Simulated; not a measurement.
# BeS: how the settings move a relaxation

Question: which choices in the input matter for BeS?

The COD entry's cell or inner coordinates are ideal or old and differ from later refinements, so a difference from it is no clean test against experiment.

Computed with an electronic-structure code (reference: DFT, PBEsol, PAW with the program's default frozen-core files, scalar-relativistic; relaxation of cell and atoms, unless a step's input says otherwise).

**1. Starting point**

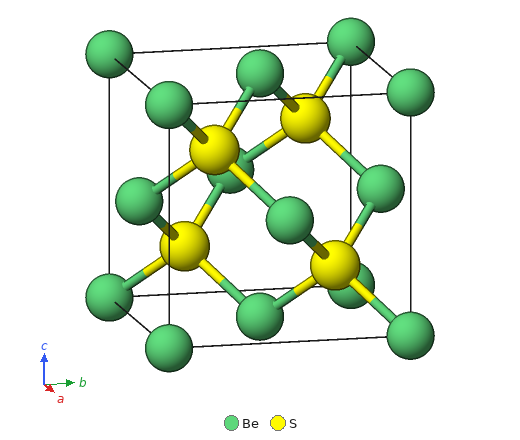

Start, viewed slightly off an axis; beryllium green, sulfur yellow. Atoms on the faces are drawn again on the opposite ones. The cell drawn here is the conventional one.

As a file:

```xyz
2
Lattice="0.0000 2.4190 2.4190 2.4190 0.0000 2.4190 2.4190 2.4190 0.0000" Properties=species:S:1:pos:R:3 pbc="T T T"
Be    0.0000    0.0000    0.0000
S     3.6284    3.6284    3.6284
```

**2. The reference run**

input.yaml

```yaml
crystal:
  lattice:
    - [0.0, 2.41896380045, 2.41896380045]
    - [2.41896380045, 0.0, 2.41896380045]
    - [2.41896380045, 2.41896380045, 0.0]
  atoms:
    - { symbol: Be, position: [0.0, 0.0, 0.0] }
    - { symbol: S, position: [0.75, 0.75, 0.75] }
kpoints:
  mp_grid: { grid: [8, 8, 8] }
scf:
  occupations: { method: fixed }
hamiltonian:
  xc: pbesol
  pseudopotentials: { kind: paw }
relax:
  f_tol: 0.002
  max_steps: 80
  cell: { p_target: 5 }
output:
  forces: true
  stress: true
  write_density: true
  write_potential: true
  elf: true
  volumetric_format: npy
```

The run is started by

```
> dft run input.yaml --threads 1 --pin off --max-ram 2560MiB --backend cpu --events-out ev --progress --plain --runs-dir out
```

The main lines of its log:

```text
[...]
Basis set: ecut = 420 eV, 537 PW (Γ), exchange–correlation on 48×48×48 points (8 copies of the dense FFT grid, shifted against one another)
[...]
k-points: 29 of 512 (time reversal used)
[...]
SCF iter   1: F=—  HF=-977.445312 eV  |F-HF|=—  |Δ(HF+E_count)|=         —  Δρ=3.49e-3  dr2=4.71e-3  ethr=1.77e-3  ⟨swp⟩=4.7  Hψ=1673  notcnv=0  defer=46
preconditioner: auto → none  [insulator: Δε(μ)=2.866 eV  Ē_g=12.744 eV  n_scr=0 (ndim 8)  ℏωp=19.7 eV  f_vac=0.000  ε∞_Penn≈3.4]
SCF iter   2: F=—  HF=-977.443832 eV  |F-HF|=—  |Δ(HF+E_count)|=   1.48e-3  Δρ=1.18e-3  dr2=4.28e-4  ethr=5.89e-5  ⟨swp⟩=2.7  Hψ=595  notcnv=0  defer=52
[...]
relax step   1: F+E_penalty+E_count = -977.44392563 eV  Δ(F+E_penalty+E_count) = +0.000e0 eV  max|allowed force component| = 1.527e-16 eV/Å  Δτ_max = 0.0000 Å  P = +0.007 GPa  Ω = 28.309 Å³  (6 SCF iters, dr2 threshold 1.00e-7 eV, accepted)
[...]
relax step   2: F+E_penalty+E_count = -977.43632789 eV  Δ(F+E_penalty+E_count) = +7.598e-3 eV  max|allowed force component| = 2.660e-17 eV/Å  Δτ_max = 0.0000 Å  P = +3.040 GPa  Ω = 27.486 Å³  energy of the carried Pulay correction = +4.446e-5 eV  (5 SCF iters,
[...]
Basis set: ecut = 420 eV, 531 PW (Γ), exchange–correlation on 48×48×48 points (8 copies of the dense FFT grid, shifted against one another)
[...]
relax step   3: F+E_penalty+E_count = -977.42348661 eV  Δ(F+E_penalty+E_count) = +1.284e-2 eV  max|allowed force component| = 4.279e-17 eV/Å  Δτ_max = 0.0000 Å  P = +5.130 GPa  Ω = 26.979 Å³  energy of the carried Pulay correction = +7.250e-5 eV  (4 SCF iters,
[...]
relax step   4: F+E_penalty+E_count = -977.42443182 eV  Δ(F+E_penalty+E_count) = -9.452e-4 eV  max|allowed force component| = 3.585e-17 eV/Å  Δτ_max = 0.0000 Å  P = +5.001 GPa  Ω = 27.009 Å³  energy of the carried Pulay correction = +7.083e-5 eV  (3 SCF iters,
[...]
SCF iter   3: F=—  HF=-977.424369 eV  |F-HF|=—  |Δ(HF+E_count)|=   1.04e-8  Δρ=2.76e-6  dr2=2.14e-10  ethr=2.57e-11  ⟨swp⟩=2.0  Hψ=348  notcnv=0  defer=39
SCF iter   4: F=-977.424369 eV  HF=-977.424369 eV  |F-HF|=5.68e-13  |Δ(HF+E_count)|=   1.28e-9  Δρ=1.14e-7  dr2=1.36e-12  ethr=1.00e-12  ⟨swp⟩=6.2  Hψ=1520  notcnv=0
[...]
relax step   5: F+E_penalty+E_count = -977.42436945 eV  Δ(F+E_penalty+E_count) = +6.236e-5 eV  max|allowed force component| = 3.816e-17 eV/Å  Δτ_max = 0.0000 Å  P = +4.999 GPa  Ω = 27.009 Å³  stress off target by 1.47e-3 GPa  SCF on the basis re-selected at th
[...]
SCF converged after 4 iterations
Free energy (F): -977.424369 eV
[...]
E sigma→0 (E₀):  -977.424369 eV
Fermi energy:    5.946920 eV
[...]
  P = ⅓ Tr σ = 4.9985 GPa (49.985 kbar)
[...]
--- Relaxed structure (4 steps of the walk, 4 accepted, 1 SCFs on fresh bases) ---
[...]
```

Wall time 3.2 s (1 thread of Intel Xeon Platinum 8375C at 2.90GHz (Ice Lake), shared host); peak memory 0.35 GiB.

**3. Variant: symmetry.detect false**

Changes to input.yaml since step 2:

```diff
@@ -8,2 +8,3 @@
     - { symbol: S, position: [0.75, 0.75, 0.75] }
+  symmetry: { detect: false }
 kpoints:
@@ -22,5 +23 @@
   stress: true
-  write_density: true
-  write_potential: true
-  elf: true
-  volumetric_format: npy
```

The run is started by

```
> dft run input.yaml --threads 1 --pin off --max-ram 2560MiB --backend cpu --events-out ev --progress --plain --runs-dir out
```

What it wrote:

```text
the start keeps a symmetry that the run doesn't impose, so 2 atoms are moved at random by 1.00e-2 Å, to let the relaxation leave a saddle point. relax.escape_saddle: false keeps them in place
Engine: dft
Pseudopotentials: kind: paw
Pseudopotential: Be, paw, valence charge 2, recommended cutoff 420 eV (normal), Be.paw
Pseudopotential: S, paw, valence charge 6, recommended cutoff 420 eV (normal), S.paw
Functional definition: PBEsol
  exchange = pbesol_x
  correlation = pbesol_c
Crystal: 2 atoms, lattice volume = 28.309 Å³
Basis set: ecut = 420 eV, 537 PW (Γ), exchange–correlation on 48×48×48 points (8 copies of the dense FFT grid, shifted against one another)
Bands: 8, of which v1, the nominal top of the filled ones, is band 4 counted from 1 (3 counted from 0)
Symmetry: 1 space group operations
k-points: 260 of 512 (time reversal used)
Non-local potential: Be, projectors of the file, l = 0: 2, l = 1: 2, l = 2: 1
Non-local potential: S, projectors of the file, l = 0: 2, l = 1: 2, l = 2: 2
PAW form: soft (Blöchl's): semilocal exchange-correlation on the pseudo side does not see the compensation charge
PAW frozen core: Be, regenerated for the run's functional, and the local potential with it (the file was generated under x = pbe(κ = 0.804, μ = 0.2195149727645171), c = pbe(β = 0.06672455060314922))
PAW frozen core: S, regenerated for the run's functional, and the local potential with it (the file was generated under x = pbe(κ = 0.804, μ = 0.2195149727645171), c = pbe(β = 0.06672455060314922))
PAW one-centre angular grid: Be, 110 points (default); XC on 64 Gauss nodes
PAW one-centre angular grid: S, 110 points (default); XC on 64 Gauss nodes
Initial density: superposition of atomic densities (neutral atoms: chi_scale 0, normalization atom), corrected by the library's trained network
Initial wavefunctions: pseudopotential atomic-orbital guess
Functional: x = pbesol(κ = 0.804, μ = 0.12345679012345678), c = pbesol(β = 0.046)
SCF iter   1: F=—  HF=-977.443649 eV  |F-HF|=—  |Δ(HF+E_count)|=         —  Δρ=3.49e-3  dr2=4.71e-3  ethr=1.77e-3  ⟨swp⟩=4.6  Hψ=14993  notcnv=0  defer=441
preconditioner: auto → none  [insulator: Δε(μ)=2.800 eV  Ē_g=12.743 eV  n_scr=0 (ndim 8)  ℏωp=19.7 eV  f_vac=0.000  ε∞_Penn≈3.4]
SCF iter   2: F=—  HF=-977.442163 eV  |F-HF|=—  |Δ(HF+E_count)|=   1.49e-3  Δρ=1.18e-3  dr2=4.28e-4  ethr=5.89e-5  ⟨swp⟩=2.6  Hψ=5244  notcnv=0  defer=520
SCF iter   3: F=—  HF=-977.442227 eV  |F-HF|=—  |Δ(HF+E_count)|=   6.40e-5  Δρ=2.70e-4  dr2=1.38e-5  ethr=5.35e-6  ⟨swp⟩=3.0  Hψ=3519  notcnv=0  defer=520
SCF iter   4: F=—  HF=-977.442257 eV  |F-HF|=—  |Δ(HF+E_count)|=   2.96e-5  Δρ=3.35e-5  dr2=2.01e-7  ethr=1.72e-7  ⟨swp⟩=2.0  Hψ=2794  notcnv=0  defer=1
iter 5 did not close the SCF: its close was put off for the readings that it lacked (scf_convergence_deferred on its scf_iter line)
SCF iter   5: F=-977.442257 eV  HF=-977.442257 eV  |F-HF|=3.35e-8  |Δ(HF+E_count)|=   1.53e-7  Δρ=1.09e-5  dr2=4.68e-8  ethr=2.52e-9  ⟨swp⟩=2.1  Hψ=3017  notcnv=0  defer=2
SCF iter   6: F=-977.442257 eV  HF=-977.442257 eV  |F-HF|=4.83e-10  |Δ(HF+E_count)|=   1.63e-8  Δρ=1.54e-6  dr2=8.31e-10  ethr=5.85e-10  ⟨swp⟩=2.0  Hψ=7229  notcnv=0
SCF 1 converged in 6 iterations: F = -977.442257 eV  dr2 = 8.31e-10
relax step   1: F+E_penalty+E_count = -977.44225695 eV  Δ(F+E_penalty+E_count) = +0.000e0 eV  max|allowed force component| = 1.603e-1 eV/Å  Δτ_max = 0.0000 Å  P = +0.028 GPa  Ω = 28.309 Å³  (6 SCF iters, dr2 threshold 1.00e-7 eV, accepted)
Crystal: 2 atoms, lattice volume = 27.486 Å³
Initial density: handed on by an earlier stage of this run
Initial wavefunctions: those handed on with the density
iter 1 solved again at ethr=2.78e-5 eV; its pass at ethr=3.10e-3 eV (dr2=2.22e-3 eV) is discarded
SCF iter   1: F=—  HF=-977.436502 eV  |F-HF|=—  |Δ(HF+E_count)|=         —  Δρ=2.48e-3  dr2=2.19e-3  ethr=2.78e-5  ⟨swp⟩=1.2  Hψ=15059  notcnv=0  defer=181
automatic band count: iteration 1 solves 7 bands in place of 8: the levels show a gap, and the empty bands left out lie too high to hold charge; the band table lists the bands solved (type scf.n_extra_bands for more)
preconditioner: auto → none  [insulator: Δε(μ)=2.818 eV  Ē_g=12.162 eV  n_scr=0 (ndim 8)  ℏωp=20.0 eV  f_vac=0.000  ε∞_Penn≈3.7]
SCF iter   2: F=—  HF=-977.435831 eV  |F-HF|=—  |Δ(HF+E_count)|=   6.71e-4  Δρ=8.83e-4  dr2=2.81e-4  ethr=2.74e-5  ⟨swp⟩=2.0  Hψ=2345  notcnv=0  defer=260
SCF iter   3: F=—  HF=-977.435759 eV  |F-HF|=—  |Δ(HF+E_count)|=   7.17e-5  Δρ=1.52e-4  dr2=5.15e-6  ethr=3.51e-6  ⟨swp⟩=2.8  Hψ=3146  notcnv=0  defer=244
SCF iter   4: F=—  HF=-977.435777 eV  |F-HF|=—  |Δ(HF+E_count)|=   1.85e-5  Δρ=5.28e-5  dr2=4.30e-7  ethr=6.43e-8  ⟨swp⟩=2.7  Hψ=3027  notcnv=0  defer=3
SCF iter   5: F=-977.435778 eV  HF=-977.435778 eV  |F-HF|=1.09e-9  |Δ(HF+E_count)|=   2.50e-7  Δρ=4.46e-6  dr2=6.14e-9  ethr=2.50e-9  ⟨swp⟩=4.0  Hψ=5723  notcnv=0
SCF 2 converged in 5 iterations: F = -977.435778 eV  dr2 = 6.14e-9
relax step   2: F+E_penalty+E_count = -977.43577772 eV  Δ(F+E_penalty+E_count) = +6.479e-3 eV  max|allowed force component| = 9.005e-2 eV/Å  Δτ_max = 0.0056 Å  P = +3.050 GPa  Ω = 27.486 Å³  energy of the carried Pulay correction = +4.449e-5 eV  (5 SCF iters, dr2 threshold 2.00e-7 eV, accepted)
Crystal: 2 atoms, lattice volume = 26.966 Å³
Basis set: ecut = 420 eV, 531 PW (Γ), exchange–correlation on 48×48×48 points (8 copies of the dense FFT grid, shifted against one another)
iter 1 solved again at ethr=1.31e-5 eV; its pass at ethr=3.10e-3 eV (dr2=1.05e-3 eV) is discarded
SCF iter   1: F=—  HF=-977.423377 eV  |F-HF|=—  |Δ(HF+E_count)|=         —  Δρ=1.76e-3  dr2=1.06e-3  ethr=1.31e-5  ⟨swp⟩=2.0  Hψ=15413  notcnv=0  defer=216
automatic band count: iteration 1 solves 7 bands in place of 8: the levels show a gap, and the empty bands left out lie too high to hold charge; the band table lists the bands solved (type scf.n_extra_bands for more)
preconditioner: auto → none  [insulator: Δε(μ)=2.791 eV  Ē_g=12.261 eV  n_scr=0 (ndim 8)  ℏωp=20.2 eV  f_vac=0.000  ε∞_Penn≈3.7]
SCF iter   2: F=—  HF=-977.423051 eV  |F-HF|=—  |Δ(HF+E_count)|=   3.26e-4  Δρ=6.23e-4  dr2=1.30e-4  ethr=1.31e-5  ⟨swp⟩=2.6  Hψ=2710  notcnv=0  defer=258
SCF iter   3: F=—  HF=-977.423036 eV  |F-HF|=—  |Δ(HF+E_count)|=   1.44e-5  Δρ=1.07e-4  dr2=2.64e-6  ethr=1.62e-6  ⟨swp⟩=2.0  Hψ=2865  notcnv=0  defer=30
SCF iter   4: F=-977.423036 eV  HF=-977.423036 eV  |F-HF|=8.33e-8  |Δ(HF+E_count)|=   1.84e-7  Δρ=3.43e-5  dr2=1.82e-7  ethr=2.50e-9  ⟨swp⟩=5.0  Hψ=6310  notcnv=0
SCF 3 converged in 4 iterations: F = -977.423036 eV  dr2 = 1.82e-7
relax step   3: F+E_penalty+E_count = -977.42303613 eV  Δ(F+E_penalty+E_count) = +1.274e-2 eV  max|allowed force component| = 1.230e-2 eV/Å  Δτ_max = 0.0034 Å  P = +5.189 GPa  Ω = 26.966 Å³  energy of the carried Pulay correction = +7.329e-5 eV  (4 SCF iters, dr2 threshold 2.00e-7 eV, accepted)
Crystal: 2 atoms, lattice volume = 27.009 Å³
iter 1 solved again at ethr=1.02e-7 eV; its pass at ethr=3.10e-3 eV (dr2=8.14e-6 eV) is discarded
SCF iter   1: F=—  HF=-977.424413 eV  |F-HF|=—  |Δ(HF+E_count)|=         —  Δρ=1.71e-4  dr2=8.11e-6  ethr=1.02e-7  ⟨swp⟩=2.7  Hψ=14964  notcnv=0  defer=34
automatic band count: iteration 1 solves 7 bands in place of 8: the levels show a gap, and the empty bands left out lie too high to hold charge; the band table lists the bands solved (type scf.n_extra_bands for more)
preconditioner: auto → none  [insulator: Δε(μ)=2.795 eV  Ē_g=12.254 eV  n_scr=0 (ndim 8)  ℏωp=20.2 eV  f_vac=0.000  ε∞_Penn≈3.7]
SCF iter   2: F=—  HF=-977.424430 eV  |F-HF|=—  |Δ(HF+E_count)|=   1.62e-5  Δρ=6.44e-5  dr2=9.99e-7  ethr=1.01e-7  ⟨swp⟩=1.6  Hψ=2128  notcnv=0  defer=34
SCF iter   3: F=-977.424429 eV  HF=-977.424429 eV  |F-HF|=1.04e-8  |Δ(HF+E_count)|=   2.87e-7  Δρ=1.04e-5  dr2=2.40e-8  ethr=1.26e-9  ⟨swp⟩=3.0  Hψ=7463  notcnv=0
SCF 4 converged in 3 iterations: F = -977.424429 eV  dr2 = 2.40e-8
relax step   4: F+E_penalty+E_count = -977.42442934 eV  Δ(F+E_penalty+E_count) = -1.393e-3 eV  max|allowed force component| = 7.999e-5 eV/Å  Δτ_max = 0.0009 Å  P = +5.001 GPa  Ω = 27.009 Å³  energy of the carried Pulay correction = +7.086e-5 eV  (3 SCF iters, dr2 threshold 1.01e-7 eV, accepted)
Initial wavefunctions: pseudopotential atomic-orbital guess (no wavefunctions were taken with the density)
iter 1 solved again at ethr=6.19e-7 eV; its pass at ethr=3.10e-3 eV (dr2=4.95e-5 eV) is discarded
SCF iter   1: F=—  HF=-977.424348 eV  |F-HF|=—  |Δ(HF+E_count)|=         —  Δρ=1.95e-5  dr2=3.50e-8  ethr=6.19e-7  ⟨swp⟩=2.2  Hψ=20128  notcnv=0  defer=461
eigensolver tolerance schedule: the retry pair's looser diagonalisation over-reported the residual by 1414.07 of it (diagonalisation noise at 0.39 of the residual, at the tolerance the schedule requests for it); recorded, not acted on — ethr = c·dr2/N_el stays at c = 1.0e-1
preconditioner: auto → none  [insulator: Δε(μ)=2.795 eV  Ē_g=13.042 eV  n_scr=0 (ndim 8)  ℏωp=20.2 eV  f_vac=0.000  ε∞_Penn≈3.4]
SCF iter   2: F=—  HF=-977.424367 eV  |F-HF|=—  |Δ(HF+E_count)|=   1.85e-5  Δρ=9.39e-6  dr2=4.19e-9  ethr=4.38e-10  ⟨swp⟩=2.0  Hψ=3117  notcnv=0  defer=410
SCF iter   3: F=—  HF=-977.424367 eV  |F-HF|=—  |Δ(HF+E_count)|=   1.01e-8  Δρ=3.64e-6  dr2=5.87e-10  ethr=5.23e-11  ⟨swp⟩=1.8  Hψ=2647  notcnv=0  defer=410
SCF iter   4: F=-977.424367 eV  HF=-977.424367 eV  |F-HF|=2.61e-12  |Δ(HF+E_count)|=   1.92e-9  Δρ=1.38e-7  dr2=1.94e-12  ethr=1.00e-12  ⟨swp⟩=4.0  Hψ=9285  notcnv=0
SCF 5 converged in 4 iterations: F = -977.424367 eV  dr2 = 1.94e-12
relax step   5: F+E_penalty+E_count = -977.42436699 eV  Δ(F+E_penalty+E_count) = +6.236e-5 eV  max|allowed force component| = 7.673e-5 eV/Å  Δτ_max = 0.0000 Å  P = +4.999 GPa  Ω = 27.009 Å³  stress off target by 2.23e-3 GPa  SCF on the basis re-selected at this cell (its energy is not comparable with the rows above)  (4 SCF iters)
basis re-selected at this cell: Δ(F+E_penalty+E_count) = +6.236e-5 eV, ΔP = -0.002 GPa vs the last step (what re-selecting the basis moved, of the pressure what is left beyond the Pulay correction that the steps carried, after the strain that the cell walked since its last selection, with what the two solves' SCF thresholds leave and, on support functions, any second-order correction that the steps lacked; it is no measure of the basis error at this ecutwfc). This SCF's stress stands 2.23e-3 GPa from its target on what of the cell is left free (relax.cell.stress_tol is 5.00e-2 GPa) and its largest allowed force component is 7.67e-5 eV/Å (relax.f_tol is 2.00e-3 eV/Å): within both
WARN: the relaxation ended near the 24 symmetry operations of its rattled start. A stable structure does so, and so can a saddle point along a move or strain that wasn't checked. `relax.random_displacement` or `relax.escape_saddle: true` tries the moves, and a distorted `crystal.lattice` a strain
SCF converged after 4 iterations
Free energy (F): -977.424367 eV
Harris-Foulkes:  -977.424367 eV  (|F-HF|=2.61e-12)
Internal energy: -977.424367 eV  (E = F + TS)
E sigma→0 (E₀):  -977.424367 eV
Fermi energy:    5.947078 eV
--- Per-component energies (eV) ---
  E_band       = 4.549359
  E_kinetic    = 129.725589
  E_local      = -109.085956  (includes V_loc(G=0)·N_el)
  E_nonlocal   = 33.141163
  E_hartree    = 33.381527
  E_xc         = -116.754606
  E_vxc        = -109.533044  (∫ρ·V_xc dr)
  E_paw        = -641.571712  (= ΣΔE_a)
  E_vpaw       = -6.461447  (= ΣTr[D̂ρ^β])
  E_aug_tail   = 0.000001  (compensation charges beyond the density's cutoff)
  E_ewald      = -306.331854
  E_core_change = 0.071481  (= ΣΔE_core)
  E_smearing   = -0.000000  (= −TS)
  E_closure    = -0.000000  (closes the sum)
  Σ components = -977.424367   (vs F -977.424367, Δ=0.00e0)
--- Forces (eV/Å), atoms counted from 1 ---
  atom   1  Be     0.00001339     0.00007666     0.00002801
  atom   2  S     -0.00001345    -0.00007681    -0.00002808
  max |Σ_I F_I| component: 1.52e-7 eV/Å
--- Stress (GPa, compression-positive) ---
        4.999233      -0.000401      -0.001140
       -0.000401       4.998250      -0.000100
       -0.001140      -0.000100       4.999120
  P = ⅓ Tr σ = 4.9989 GPa (49.989 kbar)
--- Relaxed structure (4 steps of the walk, 4 accepted, 1 SCFs on fresh bases) ---
  F+E_penalty+E_count = -977.42436699 eV   max|allowed force component| = 7.673e-5 eV/Å   (the final SCF, on the basis selected at the relaxed cell)
  cell:  # Å, volume = 27.0091 Å³
    - [2.6040979413060183e-5, 2.3813869942377672, 2.3813657381094697]
    - [2.381380173022387, 8.849664549448703e-6, 2.3813829294243334]
    - [2.3813677584002964, 2.38139177093054, 2.1264286640171443e-5]
  atoms:
    - { symbol: Be, position: [-0.00015182049212632195, 0.0006098105707678251, -3.806829461227494e-5] }
    - { symbol: S, position: [0.749852883484608, 0.7506078674090401, 0.7499649151340426] }
```

Wall time 15 s (1 thread of Intel Xeon Platinum 8375C at 2.90GHz (Ice Lake), shared host); peak memory 0.45 GiB.

Same state: the changed use of symmetry leaves the energy within 0.5 meV/atom.

**4. All runs together**

| run | ending | energy change | pressure (GPa) | gap (eV) | force (eV/Å) | cycles | time |
| --- | --- | --- | --- | --- | --- | --- | --- |
| reference | converged | 0 | 5.0 | 2.80 | 0.00 | 22 | 3.2 s |
| 1: symmetry.detect false | converged | 0.0 meV/atom | 5.0 | 2.80 | 0.00 | 22 | 15 s |

Times don't compare one to one where runs were asked for different outputs or read a saved state (see the inputs); cycles may leave out searches for a lower state.

**Reading.** The changed use of symmetry doesn't alter the result here (within 0.5 meV/atom).

The gaps are Kohn-Sham values of a semilocal functional, not quasiparticle or optical gaps. Such gaps usually fall short of the measured ones.
